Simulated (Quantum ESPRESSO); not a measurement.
# Resistivity of Al from phonon scattering

Al, cubic, space group Fm3̄m (No. 225), a = 4.012 Å. Computed with PBEsol in Quantum ESPRESSO: phonons by linear response on 4 × 4 × 4 wavevectors and couplings interpolated to a 48 × 48 × 48 mesh.

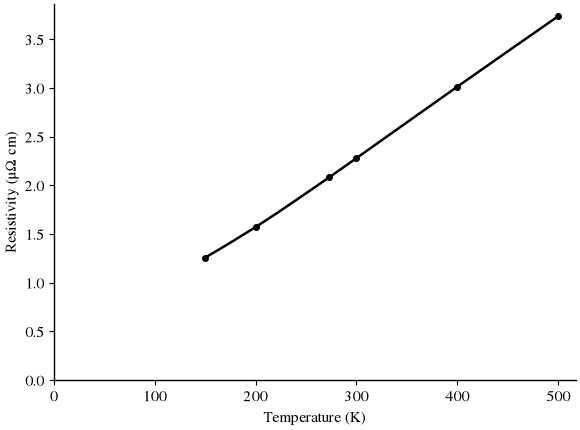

At 300 K scattering by phonons gives 2.28 μΩ cm. The measured resistivity of Al is 2.73 μΩ cm, so the calculation is 17 % too low. Above room temperature the resistivity rises as T to the power 0.97, in proportion to T, as the number of phonons does. Impurities, defects and surfaces, which add to the resistivity of a real sample, are left out.

Measured cost of this study's runs, whether or not they are used above (PBEsol, Al, 1 atom, cutoff 544.2 eV), all on 8 MPI ranks of Arm Neoverse N1, shared host:

| program | run | k-mesh | q-mesh | fine q-mesh | dense mesh | wall time |
| --- | --- | --- | --- | --- | --- | --- |
| Quantum ESPRESSO's pw.x | SCF | 16×16×16 | – | – | – | 2.4 s |
| Quantum ESPRESSO's ph.x | phonons by linear response | 16×16×16 | 4×4×4 | – | – | 3.8 min |
| Quantum ESPRESSO's epw.x | resistivity from the Boltzmann equation | 12×12×12 | 4×4×4 | 24×24×24 | 48×48×48 | 47 min |

Each time is that of one step. Some steps read the files of earlier runs, which need not all be listed here.

[This study's Quantum ESPRESSO runs used version 7.5.]
